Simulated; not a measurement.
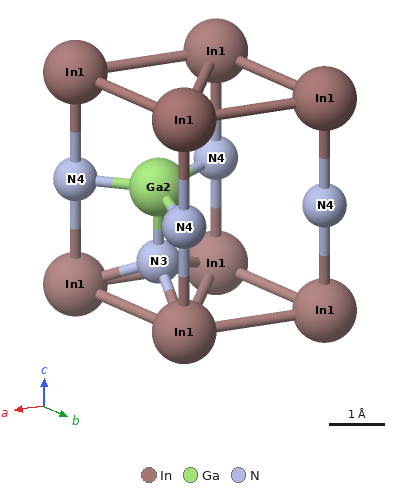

Figure 1. The input geometry (ball-and-stick view of the cell of the calculation, seen at an oblique angle; atoms are numbered from 1 in the order of the input).

# Single-point calculation, with input and output: InGaN2

- system: InGaN2 (4 atoms in the cell)
- method: DFT, PBEsol, plane waves, PAW, no spin polarisation

The structure derives from a Materials Project entry. Some settings of this run were made unusual or wrong on purpose. Figures and captions count atoms from 1; the log counts them from 0 in places.

## Input
```yaml
crystal:
  lattice:
    - [2.68284465, 0.0, 0.0]
    - [-1.34142232, 2.32341162, 0.0]
    - [0.0, 0.0, 4.39977049]
  atoms:
    - { symbol: In, position: [0.0, 0.0, 0.9971100051] }
    - { symbol: Ga, position: [0.6666666667, 0.3333333333, 0.4959163618] }
    - { symbol: "N", position: [0.6666666667, 0.3333333333, 0.1460088809] }
    - { symbol: "N", position: [0.0, 0.0, 0.4934671526] }
basis:
  ecutwfc: 420
kpoints:
  mp_grid: { grid: [12, 12, 6] }
hamiltonian:
  xc: pbesol
scf:
  occupations: { method: gaussian, width: 0.03 }
  max_iter: 50
output:
  forces: true
  eigenvalues: true
  stress: true
```

Command:
```bash
dft run input.yaml --threads 1 --pin off --max-ram 2560MiB --backend cpu --events-out ev --progress --plain --runs-dir out
```

## Log
```
Engine: dft, x86_64-unknown-linux-gnu
Pseudopotentials: kind: paw
Pseudopotential: In, paw, valence charge 13, recommended cutoff 420 eV (normal), In.paw
Pseudopotential: Ga, paw, valence charge 13, recommended cutoff 420 eV (normal), Ga.paw
Pseudopotential: N, paw, valence charge 5, recommended cutoff 420 eV (normal), N.paw
Functional definition: PBEsol
  exchange = pbesol_x
  correlation = pbesol_c
Crystal: 4 atoms, lattice volume = 27.425 Å³
Basis set: ecut = 420 eV, 549 PW (Γ), exchange–correlation on 36×36×60 points (8 copies of the dense FFT grid, shifted against one another)
Bands: 22, of which v1, the nominal top of the filled ones, is band 18 counted from 1 (17 counted from 0)
Symmetry: 6 space group operations
Space group: P3m1 (ITA 156), of the structure as read, at distance tolerance 3.0e-5 Å
k-points: 100 of 864 (time reversal used)
Non-local potential: In, projectors of the file, l = 0: 2, l = 1: 2, l = 2: 2, l = 3: 2
Non-local potential: Ga, projectors of the file, l = 0: 2, l = 1: 2, l = 2: 3, l = 3: 1
Non-local potential: N, projectors of the file, l = 0: 2, l = 1: 2, l = 2: 1
PAW form: soft (Blöchl's): semilocal exchange-correlation on the pseudo side does not see the compensation charge
PAW frozen core: In, regenerated for the run's functional, and the local potential with it (the file was generated under x = pbe(κ = 0.804, μ = 0.2195149727645171), c = pbe(β = 0.06672455060314922))
PAW frozen core: Ga, regenerated for the run's functional, and the local potential with it (the file was generated under x = pbe(κ = 0.804, μ = 0.2195149727645171), c = pbe(β = 0.06672455060314922))
PAW frozen core: N, regenerated for the run's functional, and the local potential with it (the file was generated under x = pbe(κ = 0.804, μ = 0.2195149727645171), c = pbe(β = 0.06672455060314922))
PAW one-centre angular grid: In, 590 points (default); XC on 64 Gauss nodes
PAW one-centre angular grid: Ga, 590 points (default); XC on 64 Gauss nodes
PAW one-centre angular grid: N, 110 points (default); XC on 64 Gauss nodes
Initial density: superposition of atomic densities (neutral atoms: chi_scale 0, normalization atom), corrected by the library's trained network
Initial wavefunctions: pseudopotential atomic-orbital guess
Functional: x = pbesol(κ = 0.804, μ = 0.12345679012345678), c = pbesol(β = 0.046)
SCF iter   1: F=—  HF=-10003.064003 eV  |F-HF|=—  |Δ(HF+E_count)|=         —  Δρ=3.20e-2  dr2=3.48e-1  ethr=1.77e-3  ⟨swp⟩=7.2  Hψ=12790  notcnv=0
preconditioner: auto → none  [insulator: Δε(μ)=0.364 eV  Ē_g=19.734 eV  σ=0.030 eV  W_gap=1.00  n_scr=8 (ndim 8)  ℏωp=42.5 eV  f_vac=0.000  D(μ)=0.00/eV (n_scr^D=0)  ε∞_Penn≈5.6]
SCF iter   2: F=—  HF=-10002.981133 eV  |F-HF|=—  |Δ(HF+E_count)|=   8.29e-2  Δρ=1.09e-2  dr2=4.52e-2  ethr=9.68e-4  ⟨swp⟩=3.2  Hψ=5073  notcnv=0
SCF iter   3: F=—  HF=-10002.968989 eV  |F-HF|=—  |Δ(HF+E_count)|=   1.21e-2  Δρ=5.56e-3  dr2=9.43e-3  ethr=1.25e-4  ⟨swp⟩=3.0  Hψ=4390  notcnv=0
SCF iter   4: F=—  HF=-10002.966689 eV  |F-HF|=—  |Δ(HF+E_count)|=   2.30e-3  Δρ=1.68e-3  dr2=5.47e-4  ethr=2.62e-5  ⟨swp⟩=2.8  Hψ=4218  notcnv=0
SCF iter   5: F=—  HF=-10002.966612 eV  |F-HF|=—  |Δ(HF+E_count)|=   7.71e-5  Δρ=5.34e-4  dr2=3.82e-5  ethr=1.52e-6  ⟨swp⟩=2.2  Hψ=3942  notcnv=0
SCF iter   6: F=—  HF=-10002.966607 eV  |F-HF|=—  |Δ(HF+E_count)|=   4.93e-6  Δρ=1.27e-4  dr2=1.82e-6  ethr=1.06e-7  ⟨swp⟩=2.2  Hψ=4205  notcnv=0
SCF iter   7: F=-10002.966607 eV  HF=-10002.966607 eV  |F-HF|=5.18e-8  |Δ(HF+E_count)|=   3.21e-8  Δρ=1.72e-5  dr2=7.38e-8  ethr=2.78e-10  ⟨swp⟩=6.2  Hψ=14069  notcnv=0
SCF 1 converged in 7 iterations: F = -10002.966607 eV  dr2 = 7.38e-8
  greatest PAW one-centre occupation: 0.997 electrons in one spin orbital (limit 2), on the Ga atom at site 1 (counted from 0), in its partial waves of l = 2
```

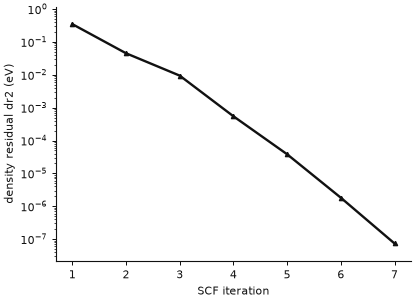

Figure 2. Convergence of the self-consistent field: density residual dr2 against the SCF iteration. The residual falls at every step.

```
SCF converged after 7 iterations
Free energy (F): -10002.966607 eV
Harris-Foulkes:  -10002.966607 eV  (|F-HF|=5.18e-8)
Internal energy: -10002.966607 eV  (E = F + TS)
E sigma→0 (E₀):  -10002.966607 eV
Fermi energy:    25.143344 eV
--- Per-component energies (eV) ---
  E_band       = 417.741594
  E_kinetic    = 707.884139
  E_local      = -2298.909215  (includes V_loc(G=0)·N_el)
  E_nonlocal   = 914.852923
  E_hartree    = 1097.918635
  E_xc         = -428.361073
  E_vxc        = -345.058380  (∫ρ·V_xc dr)
  E_paw        = -6285.854299  (= ΣΔE_a)
  E_vpaw       = -756.867358  (= ΣTr[D̂ρ^β])
  E_aug_tail   = 0.000053  (compensation charges beyond the density's cutoff)
  E_ewald      = -3711.652849
  E_core_change = 1.155078  (= ΣΔE_core)
  E_smearing   = -0.000000  (= −TS)
  E_closure    = -0.000000  (closes the sum)
  Σ components = -10002.966607   (vs F -10002.966607, Δ=0.00e0)
--- Forces (eV/Å), atoms counted from 1 ---
  atom   1  In    -0.00000000    -0.00000000   -17.60392777
  atom   2  Ga     0.00000000     0.00000000    11.91539444
  atom   3  N      0.00000000     0.00000000    -3.59388752
  atom   4  N     -0.00000000    -0.00000000     9.28248014
  max |Σ_I F_I| component: 5.93e-5 eV/Å
--- Stress (GPa, compression-positive) ---
      516.532251      -0.000000       0.000000
       -0.000000     516.532251       0.000000
        0.000000       0.000000     371.461939
  P = ⅓ Tr σ = 468.1755 GPa (4681.755 kbar)
--- Band table (eV; the first three rows and the last of 100) ---
  k-point 0: bands = ["0.7120", "3.2603", "6.7424", "6.7424", "7.0087", "7.2870", "7.2870", "8.7349", "8.7349", "9.3920", "9.3920", "11.4247", "13.3989", "22.4135", "22.4135", "22.9880", "24.8993", "24.8993", "25.3861", "30.9292", "33.8709", "36.9207"]
  k-point 1: bands = ["0.8264", "3.2291", "6.7239", "6.7239", "6.9238", "7.2810", "7.2810", "8.7910", "8.7910", "9.3627", "9.3627", "10.3654", "14.8740", "22.4749", "22.4880", "22.4880", "24.8285", "24.8285", "25.7967", "30.8058", "33.4946", "36.8094"]
  k-point 2: bands = ["1.0908", "3.1321", "6.6895", "6.6895", "6.7299", "7.2667", "7.2667", "8.9327", "8.9327", "9.2741", "9.2741", "9.3041", "17.1403", "21.2541", "22.6513", "22.6513", "24.6715", "24.6715", "26.5158", "30.4709", "32.7639", "36.5738"]
  k-point 99: bands = ["2.9253", "4.4169", "7.0284", "7.3104", "7.4254", "8.3437", "8.4823", "8.6298", "8.8064", "9.3409", "11.7344", "12.6740", "14.6858", "15.4682", "15.5094", "17.5437", "22.0871", "23.0260", "28.8275", "30.3117", "30.5667", "35.0068"]
```

## Outcome

```json
{"quantity": "outcome", "value": "converged"}
{"quantity": "space group (tolerance 0.01 Å)", "value": "P3m1 (156)"}
{"quantity": "electrons treated", "value": "36"}
{"quantity": "free energy", "value": "−10002.9666 eV"}
{"quantity": "Fermi energy", "value": "25.143 eV"}
{"quantity": "gap on the k-point mesh", "value": "0.49 eV"}
{"quantity": "pressure", "value": "468.18 GPa"}
{"quantity": "largest force (length of the vector)", "value": "17.604 eV/Å"}
{"quantity": "hardware", "value": "1 thread of Intel Xeon (Granite Rapids), 176 GiB of memory available, shared host"}
{"quantity": "wall time", "value": "4.3 s"}
{"quantity": "peak memory", "value": "0.39 GiB"}
```

A setting was made wrong on purpose: a lattice far too small (`crystal.lattice`). The atoms are squeezed together and the pressure is enormous. The program still converged, but the numbers can't be taken as results for the intended system.
